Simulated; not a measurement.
# Sensitivity of the G0W0 gap of Rb2CdSe2O6 (R-3m)

A base run on Rb2CdSe2O6 (R-3m), then changed inputs.

Program: an electronic-structure code. Level of theory: G0W0 on PBE, plane waves, norm-conserving pseudopotentials. Results are calculated unless marked as measured.

### Step 1. The starting structure

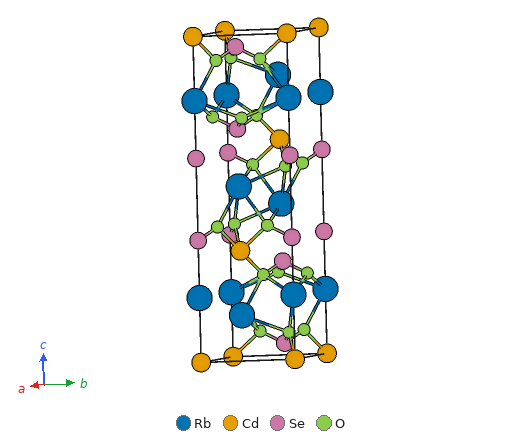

Start, viewed slightly off an axis; rubidium blue, cadmium orange, selenium pink, oxygen green. This picture shows the conventional cell, with its axes. Bonds to atoms that aren't drawn are left out. Some periodic images of atoms are drawn too.

Coordinates:

```cif
data_structure
_symmetry_space_group_name_H-M 'R-3m:H'
_symmetry_Int_Tables_number 166
_cell_length_a 5.7503
_cell_length_b 5.7503
_cell_length_c 19.6685
_cell_angle_alpha 90.000
_cell_angle_beta 90.000
_cell_angle_gamma 120.000
_cell_volume 563.23
loop_
_atom_site_label
_atom_site_type_symbol
_atom_site_symmetry_multiplicity
_atom_site_Wyckoff_symbol
_atom_site_fract_x
_atom_site_fract_y
_atom_site_fract_z
_atom_site_occupancy
Rb1 Rb 6 c 0.00000 0.00000 0.80227 1
Cd1 Cd 3 a 0.00000 0.00000 0.00000 1
Se1 Se 6 c 0.66667 0.33333 0.95919 1
O1 O 18 h 0.82276 0.17724 0.92204 1
```

Geometry: measured cell, ions relaxed with PBE. The runs that relaxed it are not among those shown.

### Step 2. The base run: 2×2×2 mesh, 426 empty bands, screening to 100 eV, norm-conserving files

Now the one-shot GW correction: screening in the RPA, then the self-energy of the levels asked for. This step takes norm-conserving files.

input.yaml

```yaml
crystal:
  lattice:
    - [2.87515, 1.6599686265, 6.5561666667]
    - [-2.87515, 1.6599686265, 6.5561666667]
    - [0.0, -3.3199372529, 6.5561666667]
  atoms:
    - { symbol: Rb, position: [0.8022665693, 0.8022665693, 0.8022665693] }
    - { symbol: Rb, position: [0.1977334307, 0.1977334307, 0.1977334307] }
    - { symbol: Cd, position: [0.0, 0.0, 0.0] }
    - { symbol: Se, position: [0.6258540386, 0.6258540386, 0.6258540386] }
    - { symbol: Se, position: [0.3741459614, 0.3741459614, 0.3741459614] }
    - { symbol: O, position: [0.7448088786, 0.27651698, 0.7448088786] }
    - { symbol: O, position: [0.7448088786, 0.7448088786, 0.27651698] }
    - { symbol: O, position: [0.27651698, 0.7448088786, 0.7448088786] }
    - { symbol: O, position: [0.2551911214, 0.72348302, 0.2551911214] }
    - { symbol: O, position: [0.72348302, 0.2551911214, 0.2551911214] }
    - { symbol: O, position: [0.2551911214, 0.2551911214, 0.72348302] }
kpoints:
  mp_grid: { grid: [2, 2, 2] }
hamiltonian:
  xc: pbe
  pseudopotentials: { kind: nc }
scf:
  occupations: { method: fixed }
gw:
  n_empty_bands: 426
  ecut_chi: 100
  qp_bands: [v3, c3]
  qp_kpoints: band_edges
  screening: { model: contour_deformation }
```

Launch:

```sh
> dft run input.yaml --threads 2 --pin off --max-ram 92160MiB --backend cuda --events-out ev --progress --plain --runs-dir out --devices 1 --max-vram 13GiB
```

Numbers of over 12 decimals in the logs are rounded to 6 here.

The log of the run:

```text
GPUs: using 1 of 1 available (devices: 1).
Engine: dft, x86_64-unknown-linux-gnu
Pseudopotentials: kind: nc
Pseudopotential: Rb, nc, valence charge 9, recommended cutoff 630 eV (normal), Rb.nc.paw
Pseudopotential: Cd, nc, valence charge 20, recommended cutoff 1071 eV (normal), Cd.nc.paw
Pseudopotential: Se, nc, valence charge 16, recommended cutoff 1170.089609 eV (normal), Se.nc.paw
Pseudopotential: O, nc, valence charge 6, recommended cutoff 1240 eV (normal), O.nc.paw
Functional definition: PBE
  parameter kappa = 0.804
  parameter beta = 0.066725
  exchange = pbe_x(kappa = kappa, mu = beta*pi^2/3)
  correlation = pbe_c(beta = beta)
device memory: the entry about to start is reckoned to put 4.3 GiB on a device that reports 27.7 GiB free (of which the cap on the GPU budget leaves the run 13.0 GiB)
GPU FFT provider: cuFFT
GPU libraries: cuBLAS 13.8.2, cuFFT 12.4.0, cuSOLVER 12.3.4
Crystal: 11 atoms, lattice volume = 187.742 Å³
Basis set: ecut = 1240 eV, 18619 PW (Γ)
Bands: 64, of which v1, the nominal top of the filled ones, is band 53 counted from 1 (52 counted from 0)
Symmetry: 12 space group operations
Space group: R-3m (ITA 166), of the structure as read, at distance tolerance 5.7e-5 Å
k-points: 4 of 8
Non-local potential: Rb, projectors of the file, l = 0: 2, l = 1: 2, l = 2: 2, l = 3: 1
Non-local potential: Cd, projectors of the file, l = 0: 2, l = 1: 2, l = 2: 2, l = 3: 1
Non-local potential: Se, projectors of the file, l = 0: 2, l = 1: 2, l = 2: 2
Non-local potential: O, projectors of the file, l = 0: 2, l = 1: 2, l = 2: 1
Initial density: superposition of atomic densities (chi_scale 0.1, normalization cell, long waves kept (reshape's long-wave potential 0.06 eV rms))
Initial wavefunctions: pseudopotential atomic-orbital guess
GPU buffer pool allocated for 729000 grid points (all kernels)
GPU transforms: local potential and band sums: pruned to the plane-wave sphere, on 90×90×90
Functional: x = pbe(κ = 0.804, μ = 0.219515), c = pbe(β = 0.066725)
SCF iter   1: F=—  HF=-15628.798790 eV  |F-HF|=—  |Δ(HF+E_count)|=         —  Δρ=9.04e-2  dr2=2.69e1  ethr=3.10e-3  ⟨swp⟩=7.2  Hψ=1131  notcnv=0  defer=29
preconditioner: auto → Resta (q_TF=auto, 2.480 Å⁻¹)  ε∞=3.8  [insulator: Δε(μ)=2.702 eV  Ē_g=13.982 eV  n_scr=46 (ndim 8)  ℏωp=23.3 eV  f_vac=0.022  ε∞_Penn≈3.8]
SCF iter   2: F=—  HF=-15620.632391 eV  |F-HF|=—  |Δ(HF+E_count)|=    8.17e0  Δρ=3.72e-2  dr2=4.79e0  ethr=3.10e-3  ⟨swp⟩=4.5  Hψ=665  notcnv=0  defer=34
SCF iter   3: F=—  HF=-15618.941005 eV  |F-HF|=—  |Δ(HF+E_count)|=    1.69e0  Δρ=1.17e-2  dr2=3.47e-1  ethr=3.10e-3  ⟨swp⟩=4.2  Hψ=509  notcnv=0  defer=35
SCF iter   4: F=—  HF=-15618.862155 eV  |F-HF|=—  |Δ(HF+E_count)|=   7.89e-2  Δρ=7.25e-3  dr2=9.90e-2  ethr=3.27e-4  ⟨swp⟩=3.2  Hψ=459  notcnv=0  defer=34
[...]
NSCF: frozen V_eff on 1 k-points
device memory: the entry about to start is reckoned to put 1.7 GiB on a device that reports 37.5 GiB free (of which the cap on the GPU budget leaves the run 13.0 GiB)
NSCF: frozen V_eff on 1 k-points
SCF converged after 10 iterations
Free energy (F): -15618.844833 eV
Harris-Foulkes:  -15618.844833 eV  (|F-HF|=4.42e-9)
Internal energy: -15618.844833 eV  (E = F + TS)
E sigma→0 (E₀):  -15618.844833 eV
Fermi energy:    5.879425 eV
--- Per-component energies (eV) ---
  E_band       = -1502.184038
  E_kinetic    = 8222.212749
  E_local      = -15316.867390  (includes V_loc(G=0)·N_el)
  E_nonlocal   = -2895.163584
  E_hartree    = 5527.725926
  E_xc         = -3128.771295
  E_vxc        = -2567.806816  (∫ρ·V_xc dr)
  E_ewald      = -8027.981240
  E_smearing   = -0.000000  (= −TS)
  E_closure    = 0.000000  (closes the sum)
  Σ components = -15618.844833   (vs F -15618.844833, Δ=0.00e0)
--- Band table (eV) ---
  k-point 0: bands = [... 49 lower, 5.6270, 5.7159, 5.7159, 5.7807, 9.7911, 10.5860, 10.5860, 11.2488, ... 7 higher]
  k-point 1: bands = [... 49 lower, 5.4273, 5.5709, 5.7430, 5.8794, 10.4678, 10.6064, 11.3673, 12.1703, ... 7 higher]
  k-point 2: bands = [... 49 lower, 5.4218, 5.7032, 5.7895, 5.8468, 10.4080, 10.7613, 11.3565, 12.1213, ... 7 higher]
  k-point 3: bands = [... 49 lower, 5.6267, 5.6593, 5.7378, 5.7470, 10.0634, 10.6223, 10.6653, 10.6653, ... 7 higher]
--- G₀W₀: contour deformation, 6 samples at zero and on the imaginary axis and 1 off it, 8 q-points, 426 empty bands' worth ---
  eigenvalues of the whole cell's RPA ε∞ on this k-mesh (on a slab, of 1 + 4πα/V) = 2.6787, 3.5390, 3.5390; static W/v taken at q = 0 is 0.301071
  bands read: the sum over 479 bands ends inside a degenerate multiplet in 1 slot, whose members it reads at an even weight; the widest, k=3: bands 479 to 480 (counted from 1) at 1/2 each
  gw.qp_kpoints: band_edges: 4 of 4 stored k-points solved, in 1 pass; an edge of the gap read off the rows below is read off those points alone
    ik  band        ε_KS         Σx   Σc(E_QP)       V_xc       Z   E_QP_lin       E_QP  E_QP is
     0    51      5.7159   -27.8224     4.5244   -22.4731  0.7573     4.8808     4.8911  root
     0    52      5.7159   -27.8224     4.5244   -22.4731  0.7573     4.8808     4.8911  root
     0    53      5.7807   -26.4175     4.9476   -20.6264  0.7438     4.9252     4.9372  root
     0    54      9.7911    -9.8667    -4.0761   -14.9485  0.8279    10.8062    10.7967  root
     0    55     10.5860   -10.9390    -3.2825   -15.4360  0.8058    11.8157    11.8005  root
     0    56     10.5860   -10.9390    -3.2825   -15.4360  0.8058    11.8157    11.8005  root
     1    51      5.5709   -23.0939     3.4702   -18.6635  0.7683     4.5971     4.6107  root
     1    52      5.7430   -27.6774     4.5854   -22.2784  0.7555     4.9192     4.9293  root
[...]
3    53      5.7470   -26.3461     4.9498   -20.5448  0.7437     4.8833     4.8956  root
     3    54     10.0634   -10.7460    -4.1756   -16.0920  0.8213    11.2476    11.2339  root
     3    55     10.6223   -10.2865    -3.8075   -15.2624  0.8220    11.8044    11.7907  root
     3    56     10.6653   -10.9340    -3.3647   -15.5360  0.8045    11.9189    11.9026  root
```

The job ended after 24 s (1 × NVIDIA H100 80GB HBM3 (shared by 6 runs) with 2 threads of AMD EPYC 7R13 (Zen 3), shared host; peak memory 2.2 GiB; 17 s of CPU time).

The column dr2 measures how far the density is from self-consistency, as an energy; F and HF (Harris–Foulkes) agree once it is small.

This step gave:

```
bands summed                                 : 479
RPA ε∞ on this mesh (eigenvalues)            : 2.679, 3.539, 3.539
plane waves in the screening matrix          : 419
q-points in the mesh                         : 8
G0W0 gap on the mesh                         : 5.792 eV
k of the valence top                         : 0, 0, -0.5
k of the conduction bottom                   : 0, 0, 0
starting gap on the mesh                     : 3.912 eV
Z at the valence top                         : 0.7645
Z at the conduction bottom                   : 0.8279
least direct G0W0 gap on the computed points : 5.860 eV
```

The gap on the mesh goes from 3.91 eV to 5.79 eV, a correction of +1.88 eV. Between the two edge states, bare exchange in place of the xc potential would open the gap by 9.65 eV, and correlation takes back 7.77 eV.

### Step 3. Variant: norm-conserving files, smooth pair densities

Edit input.yaml of step 2 so:

```diff
@@ -25,4 +25,4 @@
 gw:
-  n_empty_bands: 426
-  ecut_chi: 100
+  n_empty_bands: 305
+  ecut_chi: 80
   qp_bands: [v3, c3]
@@ -30 +30,2 @@
   screening: { model: contour_deformation }
+  pair_densities: pseudo
```

The log of the run:

```text
GPUs: using 1 of 1 available (devices: 1).
[...]
GPU FFT provider: cuFFT
GPU libraries: cuBLAS 13.8.2, cuFFT 12.4.0, cuSOLVER 12.3.4
Crystal: 11 atoms, lattice volume = 187.742 Å³
Basis set: ecut = 1240 eV, 18619 PW (Γ)
Bands: 64, of which v1, the nominal top of the filled ones, is band 53 counted from 1 (52 counted from 0)
[... 1 set-up line left out ...]
[...]
k-points: 4 of 8
[...]
GPU buffer pool allocated for 729000 grid points (all kernels)
[...]
SCF iter   1: F=—  HF=-15628.798790 eV  |F-HF|=—  |Δ(HF+E_count)|=         —  Δρ=9.04e-2  dr2=2.69e1  ethr=3.10e-3  ⟨swp⟩=7.2  Hψ=1131  notcnv=0  defer=29
[...]
SCF iter  10: F=-15618.844833 eV  HF=-15618.844833 eV  |F-HF|=4.42e-9  |Δ(HF+E_count)|=   3.69e-7  Δρ=3.70e-6  dr2=2.40e-8  ethr=9.43e-11  ⟨swp⟩=18.8  Hψ=1435  notcnv=0
SCF 1 converged in 10 iterations: F = -15618.844833 eV  dr2 = 2.40e-8
[...]
NSCF: frozen V_eff on 4 k-points
[...]
G₀W₀ screening: q 1/4
[... further progress lines ...]
[...]
SCF converged after 10 iterations
Free energy (F): -15618.844833 eV
[...]
Internal energy: -15618.844833 eV  (E = F + TS)
E sigma→0 (E₀):  -15618.844833 eV
Fermi energy:    5.879425 eV
[...]
--- Band table (eV) ---
  k-point 0: bands = [... 49 lower, 5.6270, 5.7159, 5.7159, 5.7807, 9.7911, 10.5860, 10.5860, 11.2488, ... 7 higher]
  k-point 1: bands = [... 49 lower, 5.4273, 5.5709, 5.7430, 5.8794, 10.4678, 10.6064, 11.3673, 12.1703, ... 7 higher]
  k-point 2: bands = [... 49 lower, 5.4218, 5.7032, 5.7895, 5.8468, 10.4080, 10.7613, 11.3565, 12.1213, ... 7 higher]
  k-point 3: bands = [... 49 lower, 5.6267, 5.6593, 5.7378, 5.7470, 10.0634, 10.6223, 10.6653, 10.6653, ... 7 higher]
[...]
0    51      5.7159   -26.3501     4.5917   -21.0992  0.7602     5.0503     5.0568  root
     0    52      5.7159   -26.3501     4.5917   -21.0992  0.7602     5.0503     5.0568  root
     0    53      5.7807   -25.6900     5.0249   -19.9778  0.7464     5.0856     5.0934  root
     0    54      9.7911    -8.7538    -3.8830   -13.3856  0.8295    10.5449    10.5397  root
     0    55     10.5860   -10.1385    -3.0969   -14.3995  0.8084    11.7641    11.7501  root
     0    56     10.5860   -10.1385    -3.0969   -14.3995  0.8084    11.7641    11.7501  root
     1    51      5.5709   -22.3178     3.6595   -17.6895  0.7709     4.5883     4.6021  root
     1    52      5.7430   -26.3203     4.6588   -21.0100  0.7584     5.0851     5.0915  root
[...]
3    53      5.7470   -25.6235     5.0262   -19.9006  0.7463     5.0423     5.0504  root
     3    54     10.0634    -9.6028    -3.9631   -14.4748  0.8232    10.9804    10.9723  root
     3    55     10.6223    -9.3238    -3.6332   -13.8316  0.8238    11.5043    11.4969  root
     3    56     10.6653   -10.1697    -3.1634   -14.5004  0.8072    11.8469    11.8326  root
```

It took 15 s on 1 × NVIDIA H100 80GB HBM3 (shared by 6 runs) with 2 threads; peak memory 1.9 GiB; 20 s of CPU time.

The G0W0 gap on the mesh is 5.390 eV.

Against the base:

```
              setting  base  variant
          empty bands   426      305
screening cutoff (eV)   100       80
       pair densities     -   pseudo
```

```
                                    quantity  variant   base
                    starting gap on the mesh    3.912  3.912
                        G0W0 gap on the mesh    5.390  5.792
least direct G0W0 gap on the computed points    5.446  5.860
                        Z at the valence top    0.759  0.764
                  Z at the conduction bottom    0.830  0.828
```

### Step 4. Summary of results

- base: 5.79 eV, 24 s
- norm-conserving files, smooth pair densities: 5.39 eV, 15 s

Norm-conserving files, smooth pair densities: the gap moves by −0.40 eV. The variant differs from the base in empty bands, screening cutoff and pair densities together, so the change can't be laid to one of them. All runs here use a coarse mesh and modest cutoffs; they test settings and are not final values. The 2×2×2 mesh is coarse for this cell (its supercell is 15 Å along the shortest edge). The RPA ε∞ on it, from the PBE start, is 2.68 and 3.54; such meshes misread the long-range screening, most where the gap is narrow. A d shell, filled or nearly so, lies near the gap. One-shot GW converges very slowly in bands there, not always from below, and on a semilocal start the gap tends to come out low; starts rich in exact exchange can overshoot instead. The many-body steps are scalar-relativistic: spin-orbit coupling is not in them.

[Paths, hosts, dates, memory and timing lines, banners, echoed tables and standing remarks are left out of the program output.]

[Logs are printed without paths, hosts, clocks, repeated set-up lines and the standing remarks that a program may print on its own settings, such as how far it seeks lower states.]

[Runs of the session that timed out or met a known fault of the program may be left out.]

[Cells called generated may have been cut or substituted from an entry of the Crystallography Open Database or the Materials Project.]

[Hosts, paths, dates, database ids (printed as entryN), source tags and the programs' standing remarks are cut or masked in the printed files.]
